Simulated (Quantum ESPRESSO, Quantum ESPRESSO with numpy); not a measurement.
# Band extrema and thermoelectric coefficients of MoSe2, part 5 of 5

Wanted: the gap, valleys, effective masses and constant-relaxation-time transport of MoSe2.

Quantum ESPRESSO 7.5; DFT PBE, scalar-relativistic, plane waves, PseudoDojo norm-conserving pseudopotentials.

So far, gap (eV): step 7 (curvature at the band edges) 0.846.

The database entry behind the starting cell has ideal inner coordinates that were not refined, so it need not match the best structure at ambient conditions.

## 8. Transport from the interpolated bands

Boltzmann transport with one relaxation time: doping only moves the chemical potential, and τ drops out of the Seebeck and Hall coefficients.

This step: DFT PBE, scalar-relativistic, plane waves, PseudoDojo norm-conserving pseudopotentials (Quantum ESPRESSO with numpy post-processing).

This step gave:

```
hole density-of-states mass at 300 K     : 1.02 m_e, all valleys
electron density-of-states mass at 300 K : 2.97 m_e, all valleys; rough where light
gap used                                 : 0.8462 eV
```

Rigid bands, constant relaxation time; rows that the mesh does not resolve are left out; y agrees with x. Transport, by row, the first 40 of 48 rows:

```tsv
T (K)	doping (cm^-3, + holes)	mu - E_VBM (eV)	S x (uV/K)	S z (uV/K)	sigma/tau x (1/(Ω m s))	sigma/tau z (1/(Ω m s))	kappa_e/tau x (W/(m K s))	kappa_e/tau z (W/(m K s))	S² sigma/tau x (W/(m K² s))	S² sigma/tau z (W/(m K² s))	R_H, B along z (cm³/C)	Lorenz number (1e-8 V²/K²)	conductivity mass (m_e)	minority/majority carriers	mean S with tau ~ 1/DOS (uV/K)
300	-1.00e21	0.9503	-86.1	-98.5	4.38e19	3.06e19	2.59e14	1.98e14	3.25e11	2.97e11	-0.00632	2.02	0.715	2.80e-18	-65.4
300	-3.00e20	0.8848	-171.8	-174.1	1.39e19	9.37e18	7.46e13	5.71e13	4.10e11	2.84e11	-0.021	1.85	0.682	1.20e-16	-129.7
300	-1.00e20	0.8457	-258.1	-255.6	4.67e18	3.21e18	2.51e13	1.91e13	3.11e11	2.10e11	-0.0625	1.84	0.674	1.60e-15	-197.6
300	-3.00e19	0.8104	-357.4	-353.8	1.40e18	9.73e17	7.61e12	5.74e12	1.79e11	1.22e11	-0.207	1.85	0.671	2.10e-14	-289.3
300	-1.00e19	0.7808	-450.6	-446.8	4.68e17	3.25e17	2.55e12	1.91e12	9.49e10	6.49e10	-0.621	1.85	0.671	2.00e-13	-380.2
300	-3.00e18	0.7493	-553.8	-549.9	1.40e17	9.77e16	7.65e11	5.74e11	4.30e10	2.95e10	-2.07	1.85	0.67	2.20e-12	-482.7
300	-1.00e18	0.7207	-648.3	-644.4	4.68e16	3.26e16	2.55e11	1.91e11	1.97e10	1.35e10	-6.21	1.85	0.67	2.00e-11	-577
300	-1.00e17	0.6611	-846.6	-842.8	4.68e15	3.26e15	2.55e10	1.91e10	3.35e9	2.31e9	-62.1	1.85	0.67	2.00e-9	-775.2
300	1.00e17	0.1435	672.7	686.7	3.75e15	2.84e15	1.95e10	1.36e10	1.70e9	1.34e9	62.5	1.69	0.819	2.00e-9	644.6
300	1.00e18	0.0836	474.5	488.2	3.75e16	2.84e16	1.95e11	1.36e11	8.43e9	6.77e9	6.25	1.7	0.818	2.00e-11	446.3
300	3.00e18	0.0543	380.2	393.5	1.12e17	8.57e16	5.90e11	4.13e11	1.63e10	1.33e10	2.08	1.71	0.817	2.10e-12	352
300	1.00e19	0.0202	277.9	289.4	3.75e17	2.91e17	2.01e12	1.41e12	2.90e10	2.43e10	0.625	1.74	0.812	1.70e-13	249.5
300	3.00e19	-0.017	188	194.8	1.12e18	9.05e17	6.37e12	4.54e12	3.97e10	3.43e10	0.209	1.83	0.804	1.30e-14	158.8
300	1.00e20	-0.0788	103.9	97.1	3.71e18	3.10e18	2.39e13	1.70e13	4.00e10	2.92e10	0.0627	2.05	0.804	3.70e-16	71.4
300	3.00e20	-0.1789	59.6	38	1.06e19	6.98e18	7.56e13	5.35e13	3.75e10	1.01e10	0.0211	2.43	0.904	2.60e-18	15.1
300	1.00e21	-0.3675	31.1	38	3.26e19	2.37e19	2.35e14	1.66e14	3.15e10	3.42e10	0.00641	2.38	0.951	5.20e-22	22.1
600	-1.00e21	0.9292	-141.9	-162.2	3.92e19	3.02e19	3.78e14	3.42e14	7.91e11	7.95e11	-0.00646	1.69	0.778	1.00e-9	-109.2
600	-3.00e20	0.8412	-238.9	-255.4	1.25e19	9.18e18	1.13e14	1.01e14	7.15e11	5.99e11	-0.0214	1.59	0.741	1.90e-8	-199.2
600	-1.00e20	0.7768	-331.4	-346.3	4.24e18	3.08e18	3.75e13	3.35e13	4.66e11	3.69e11	-0.064	1.56	0.731	1.90e-7	-287.4
600	-3.00e19	0.7118	-434.4	-448.6	1.28e18	9.26e17	1.12e13	1.00e13	2.41e11	1.86e11	-0.213	1.56	0.728	2.30e-6	-388.4
600	-1.00e19	0.6542	-528.8	-542.8	4.27e17	3.09e17	3.76e12	3.35e12	1.19e11	9.11e10	-0.639	1.56	0.727	2.10e-5	-482
600	-3.00e18	0.5917	-632.1	-646	1.28e17	9.28e16	1.17e12	1.04e12	5.12e10	3.87e10	-2.13	1.62	0.726	2.30e-4	-583
600	-1.00e18	0.5349	-723.7	-737.4	4.29e16	3.10e16	5.28e11	4.53e11	2.25e10	1.69e10	-6.34	2.15	0.725	0.0021	-656.6
600	-1.00e17	0.4242	-703.4	-704.1	5.68e15	4.14e15	1.20e12	9.28e11	2.81e9	2.05e9	-38	35.7	-	0.15	-2.1
600	1.00e17	0.3263	474.4	480.8	5.06e15	3.88e15	1.34e12	9.82e11	1.14e9	8.96e8	30.6	43.6	-	0.15	659.9
600	1.00e18	0.2153	558.1	550.5	3.67e16	2.84e16	5.97e11	4.12e11	1.14e10	8.61e9	6.23	2.63	0.832	0.0021	513.2
600	3.00e18	0.1579	467.7	459.8	1.10e17	8.48e16	1.32e12	8.94e11	2.40e10	1.79e10	2.1	1.94	0.834	2.30e-4	419.3
600	1.00e19	0.0935	365.4	356.7	3.65e17	2.83e17	4.25e12	2.88e12	4.88e10	3.60e10	0.629	1.87	0.835	2.00e-5	316.2
600	3.00e19	0.0304	273.6	263.1	1.09e18	8.44e17	1.29e13	8.86e12	8.18e10	5.84e10	0.21	1.91	0.838	1.90e-6	223.2
600	1.00e20	-0.0532	180.4	165.5	3.59e18	2.72e18	4.51e13	3.20e13	1.17e11	7.44e10	0.0631	2.06	0.854	1.20e-7	126.5
600	3.00e20	-0.1627	113.8	104.2	1.04e19	6.99e18	1.40e14	1.04e14	1.34e11	7.59e10	0.0212	2.31	0.915	4.60e-9	60.6
600	1.00e21	-0.3599	65.1	65.1	3.25e19	2.30e19	4.78e14	2.78e14	1.38e11	9.75e10	0.00639	2.34	0.961	3.10e-11	31.9
900	-1.00e21	0.8916	-178.3	-203.6	3.40e19	2.85e19	4.12e14	4.18e14	1.08e12	1.18e12	-0.00679	1.43	0.876	1.20e-6	-141.6
900	-3.00e20	0.778	-278.4	-302.2	1.09e19	8.72e18	1.26e14	1.26e14	8.41e11	7.96e11	-0.0224	1.38	0.833	1.70e-5	-239.3
900	-1.00e20	0.6869	-371.8	-395	3.68e18	2.92e18	4.30e13	4.28e13	5.09e11	4.56e11	-0.0671	1.39	0.822	1.70e-4	-330.4
900	-3.00e19	0.5915	-472.8	-495.8	1.12e18	8.82e17	1.60e13	1.51e13	2.49e11	2.17e11	-0.222	1.68	0.817	0.0019	-418.1
900	-1.00e19	0.5069	-547.2	-571.3	3.83e17	3.03e17	1.41e13	1.16e13	1.15e11	9.88e10	-0.629	4.14	0.804	0.017	-396.8
900	-3.00e18	0.424	-499.3	-531	1.48e17	1.16e17	2.71e13	2.07e13	3.68e10	3.26e10	-1.3	20.3	-	0.14	-1
900	-1.00e18	0.3771	-292.1	-332.6	1.03e17	7.99e16	3.75e13	2.87e13	8.82e9	8.84e9	-0.976	40.2	-	0.48	281.6
900	-1.00e17	0.3513	-110.6	-153.2	9.60e16	7.34e16	4.03e13	3.11e13	1.18e9	1.72e9	-0.281	46.8	-	0.93	373.3
```

Mean of the diagonal. Seebeck coefficient against p-type doping:

```tsv
p-type doping (cm^-3)	300 K (μV/K)	600 K (μV/K)	900 K (μV/K)
1.0e17	677	476	-80.5
1.0e18	479	556	107
3.0e18	385	465	333
1.0e19	282	362	397
3.0e19	190	270	326
1.0e20	102	176	232
3.0e20	52.4	111	157
1.0e21	33.4	65.1	95.1
```

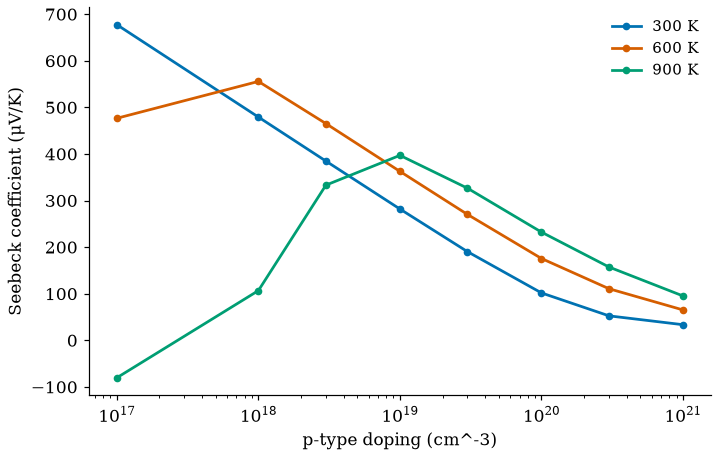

Seebeck coefficient, plotted against p-type doping.

The density of states has structure finer than the step of the table below, so its rows give means over 0.2 eV, whole bins alone (the curve runs from -1.5 to 2.34 eV). Peaks (eV: height): -1.32: 10.4, 1.40: 12.0, 1.72: 13.2, 1.98: 8.26, 2.16: 9.68.

The density of states by energy, zero at the valence-band maximum; means over each step:

```tsv
energy (eV)	density of states (states/eV/cell)
-1.4	5.91
-1.2	6.90
-1.0	4.59
-0.8	2.98
-0.6	1.52
-0.4	0.564
-0.2	0.355
0.0	0.0747
0.2	0
0.4	0
0.6	0
0.8	0.180
1.0	2.04
1.2	4.23
1.4	7.40
1.6	6.45
1.8	9.22
2.0	6.40
2.2	7.37
```

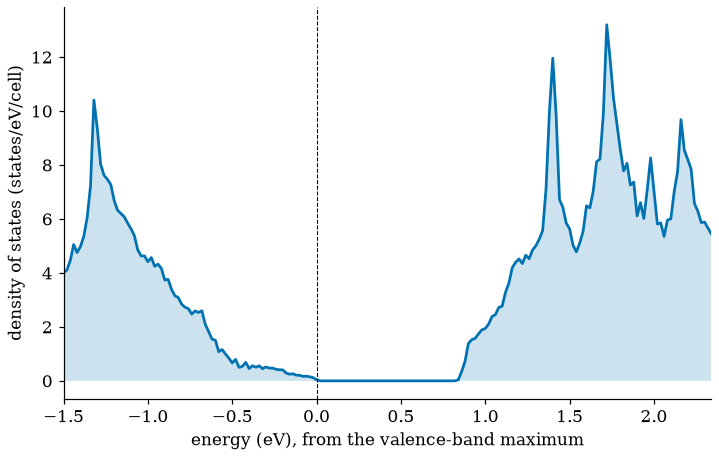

Density of states, plotted against energy.

The hot, lightly doped rows show conduction by both carriers. Its onset is set by the gap, which a semilocal level does not get right.

Settings: bands on 18×18×4 points, 759 star functions (5 a point), sums on 120×120×24; no shift of the gap.

The thermal density-of-states mass of electrons, 3.0 mₑ, differs from 2.0 mₑ from the curvature and the valley count: further valleys within a few kT add their states.

## 9. What came out

```json
{"gap": "0.846 eV, indirect", "valence-band maximum": "Γ", "conduction-band minimum": "Γ–K at 0.55", "electron masses (mₑ)": "0.49, 0.557, 0.821", "electron valleys": "6", "hole masses (mₑ)": "0.756, 0.756, 1.29", "Seebeck coefficient at 300 K, n-type 1e19 cm⁻³ (x, y, z)": "-451, -451, -447 µV/K", "Seebeck coefficient at 300 K, p-type 1e19 cm⁻³ (x, y, z)": "278, 278, 289 µV/K"}
```

What this shows: MoSe2 has an indirect gap of 0.85 eV at this level, from Γ to Γ–K at 0.55, with conductivity masses of 0.59 mₑ (from the curvature) for electrons and 0.88 mₑ for holes. The conduction valley is anisotropic: its heaviest mass is 1.7 times its lightest. A second conduction valley lies only 0.037 eV higher, within a few kT at 300 K, so it holds a share of the electrons that grows with its mass, and the mass of the lowest valley alone does not describe them. At 1e20 cm⁻³ and 300 K the power factor over τ is larger for electrons, by a factor of 7.6; equal relaxation times are assumed, which favours heavy bands. At low doping and high temperature, carriers excited across this gap cut the Seebeck coefficient and raise the Lorenz number. Between 1e17 and 1e18 cm⁻³ the Seebeck coefficient of holes falls by 198 µV/K, the (k/e) ln 10 = 198 µV/K a decade of a non-degenerate gas. Semilocal functionals usually give gaps that are too small, and light masses that are too light along with them. Spin–orbit coupling is left out, which can shift and split bands of the heavier elements.

Computed beside measured:

| quantity | measured | PBE PseudoDojo norm-conserving, Quantum ESPRESSO |
| --- | --- | --- |
| band gap (least gap) (eV) | 1.16 | 0.85 (-0.31 eV) |

Measured values from arxiv:2208.02505 (2022).

**Verdict.** The band gap is off by -0.31 eV: fair agreement. Local and semilocal functionals usually give gaps below the measured ones. An optical gap can lie under the band gap by the exciton's binding. Zero-point and thermal motion shift the measured gap.

Measured cost of this study's runs, whether or not they are used above (Quantum ESPRESSO's pw.x, PBE, MoSe2, 6 atoms, cutoff 86 Ry), all on 4 MPI ranks of AMD EPYC (Zen 3), shared host:

| run | k-mesh | dense mesh | runs | wall time |
| --- | --- | --- | --- | --- |
| SCF | 6×6×2 | – | 1 | 83 s |
| SCF | 9×9×2 | – | 1 | 4.3 min |
| states at fixed density | 18×18×4 | 18×18×4 | 1 | 6.1 min |
| bands at fixed density | – | – | 3 | 65 s to 11 min each |

Each time is that of one step. Some steps read the files of earlier runs, which need not all be listed here.

[Launcher and loader lines and one remark on files are left out of these logs.]

[Logs are printed without paths, hosts, clocks, repeated set-up lines and the standing remarks that a program may print on its own settings, such as how far it seeks lower states.]

[Hosts, paths, dates, database ids (printed as entryN), source tags and the programs' standing remarks are cut or masked in the printed files.]
